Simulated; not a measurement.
## A series of single points on Tl

System: Tl (Fmmm, 1 atom in the cell).
Method: DFT r2SCAN, scalar-relativistic, plane waves, PAW, no spin polarisation.

The 7 runs differ only in the geometry, by a strain of the cell at fixed fractional positions. Against run 4, the strain is εxz = η. The structure derives from an entry of the Crystallography Open Database.

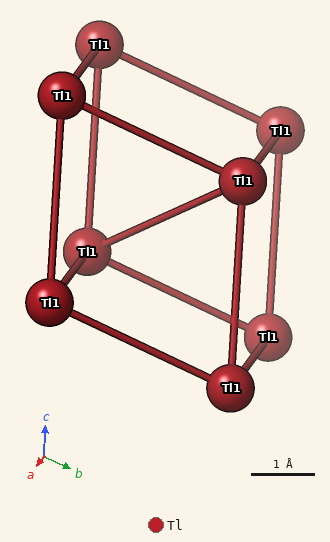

Figure 1. The structure of run 4 (ball-and-stick view of the cell of the calculation, seen slightly off an axis; atoms are numbered from 1 in the order of the input). An atom can appear more than once, as a periodic image.

**Input of run 4**
```yaml
crystal:
  lattice:
    - [-1.931295, 1.941, 1.931295]
    - [1.950705, -1.941, 1.950705]
    - [1.931295, 1.941, -1.931295]
  atoms:
    - { symbol: Tl, position: [0.0, 0.0, 0.0] }
basis:
  ecutwfc: 500
kpoints:
  mp_grid: { grid: [18, 18, 18] }
hamiltonian:
  xc: r2scan
scf:
  occupations: { method: gaussian, width: 0.15 }
output:
  forces: true
  stress: true
  eigenvalues: true
```

Command:
```bash
dft run input.yaml --threads 1 --pin off --max-ram 2560MiB --backend cpu --events-out ev --progress --plain --runs-dir out
```

Lattice vectors (Å) and fractional positions of run 4:
```
  -1.931295    1.941000    1.931295
   1.950705   -1.941000    1.950705
   1.931295    1.941000   -1.931295
Tl  0.000000  0.000000  0.000000
```

Run 3 differs from it as follows:
```diff
-    - [-1.931295, 1.941, 1.931295]
-    - [1.950705, -1.941, 1.950705]
-    - [1.931295, 1.941, -1.931295]
+    - [-1.9361475, 1.941, 1.9361475]
+    - [1.9458525, -1.941, 1.9458525]
+    - [1.9361475, 1.941, -1.9361475]
```

**Results, with one run withheld**

| run | strain parameter η (%) | free energy per atom, from the lowest run given (meV) | pressure (GPa) |
| --- | --- | --- | --- |
| 1 | −2.5001 | 2.18 | 0.97 |
| 2 | −1.5000 | 0.46 | 0.92 |
| 3 | −0.2500 | ? | ? |
| 4 | 0.0000 | 0.00 | 0.90 |
| 5 | 0.2500 | 0.19 | 0.91 |
| 6 | 1.0000 | 1.20 | 0.94 |
| 7 | 1.2500 | 1.66 | 0.95 |

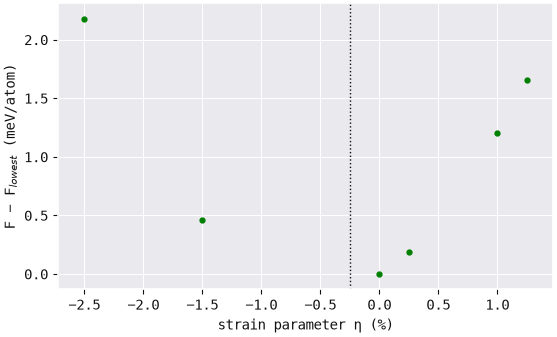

Figure 2. Free energy per atom of the runs given; the dotted line marks run 3.

Fit the runs given and predict run 3.

A cubic polynomial in the coordinate, fitted to the 6 runs given, misses them by at most 0.01 meV per atom. With x = η + 0.2500, it reads F = −0.0999 + 0.28202 x + 0.58948 x² + 0.0060587 x³ (meV per atom). At run 3 it gives −0.10 meV per atom, and the run itself gives −0.12. The fit has its minimum at η = −0.4901 %.

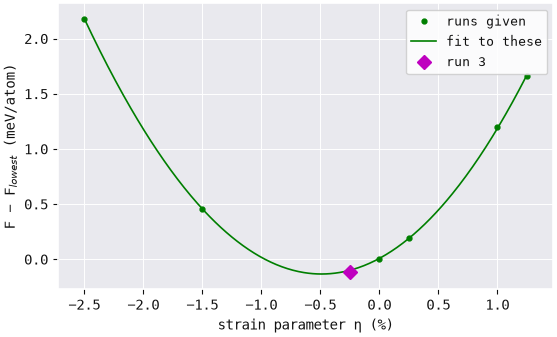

Figure 3. The fit and the withheld run.

**Output, shortened to warnings, some set-up lines, iterations and results (run 3)**
```
Basis set: ecut = 500 eV, 741 PW (Γ), exchange–correlation on 100×100×100 points (64 copies of the dense FFT grid, shifted against one another)
Symmetry: 8 space group operations
k-points: 865 of 5832
Initial density: superposition of atomic densities (neutral atoms: chi_scale 0, normalization atom), corrected by the library's trained network
[...]
SCF iter   1: F=—  HF=-11458.587679 eV  |F-HF|=—  |Δ(HF+E_count)|=         —  Δρ=7.80e-3  dr2=1.52e-2  dr2_τ=5.90e-3  ethr=1.77e-3  ⟨swp⟩=5.4  Hψ=61995  notcnv=0
SCF iter   2: F=—  HF=-11458.584172 eV  |F-HF|=—  |Δ(HF+E_count)|=   3.51e-3  Δρ=3.36e-3  dr2=3.13e-3  dr2_τ=2.17e-4  ethr=1.17e-4  ⟨swp⟩=2.3  Hψ=21898  notcnv=0
SCF iter   3: F=—  HF=-11458.583350 eV  |F-HF|=—  |Δ(HF+E_count)|=   8.22e-4  Δρ=4.68e-4  dr2=6.94e-5  dr2_τ=3.82e-6  ethr=2.40e-5  ⟨swp⟩=2.1  Hψ=14284  notcnv=0
SCF iter   4: F=—  HF=-11458.583450 eV  |F-HF|=—  |Δ(HF+E_count)|=   1.00e-4  Δρ=1.79e-4  dr2=1.15e-5  dr2_τ=1.71e-7  ethr=5.34e-7  ⟨swp⟩=2.4  Hψ=14446  notcnv=0
SCF iter   5: F=—  HF=-11458.583463 eV  |F-HF|=—  |Δ(HF+E_count)|=   1.29e-5  Δρ=3.32e-5  dr2=3.42e-7  dr2_τ=1.99e-8  ethr=8.84e-8  ⟨swp⟩=2.3  Hψ=14356  notcnv=0
SCF iter   6: F=-11458.583464 eV  HF=-11458.583464 eV  |F-HF|=3.50e-8  |Δ(HF+E_count)|=   5.90e-7  Δρ=9.24e-6  dr2=1.92e-8  dr2_τ=1.02e-9  ethr=7.69e-10  ⟨swp⟩=6.8  Hψ=46563  …
SCF 1 converged in 6 iterations: F = -11458.583464 eV  dr2 = 1.92e-8
SCF converged after 6 iterations
Free energy (F): -11458.583464 eV
Harris-Foulkes:  -11458.583464 eV  (|F-HF|=3.50e-8)
Internal energy: -11458.579653 eV  (E = F + TS)
E sigma→0 (E₀):  -11458.581558 eV
Entropy (-TS):   -0.003811 eV (-3.811 meV/atom)
Fermi energy:    10.097934 eV
--- Per-component energies (eV) ---
  E_band       = -2.912806
  E_kinetic    = 334.467929
  E_local      = -890.200686  (includes V_loc(G=0)·N_el)
  E_nonlocal   = 317.290270
  E_hartree    = 329.852851
  E_xc         = -218.651458
  E_vxc        = -156.761349  (∫ρ·V_xc dr)
  E_paw        = -10191.701322  (= ΣΔE_a)
  E_vpaw       = -279.470687  (= ΣTr[D̂ρ^β])
  E_aug_tail   = 0.000018  (compensation charges beyond the density's cutoff)
  E_vtau       = 12.058862  (kinetic-family band-sum trace: ∫τ·v_τ [+ j·A + Jᵃ·Aᵃ] dr)
  E_ewald      = -1140.677015
  E_core_change = 1.039761  (= ΣΔE_core)
  E_smearing   = -0.003811  (= −TS)
  E_closure    = -0.000000  (closes the sum)
  Σ components = -11458.583464   (vs F -11458.583464, Δ=0.00e0)
--- Forces (eV/Å), atoms counted from 1 ---
  atom   1  Tl     0.00000000     0.00000000     0.00000000
  max |Σ_I F_I| component: 2.47e-32 eV/Å
--- Stress (GPa, compression-positive) ---
        0.897338      -0.000000      -0.084202
       -0.000000       0.895938       0.000000
       -0.084202       0.000000       0.897338
  P = ⅓ Tr σ = 0.8969 GPa (8.969 kbar)
```

Notes: Spin–orbit coupling is left out, which matters for Tl.

Run times: 7 timed runs behind this (r2SCAN single point) took 34 to 39 s of wall time each (median 35 s), on one thread of Arm Neoverse V1. The hosts were shared, so the times are rough. The program was a development build.
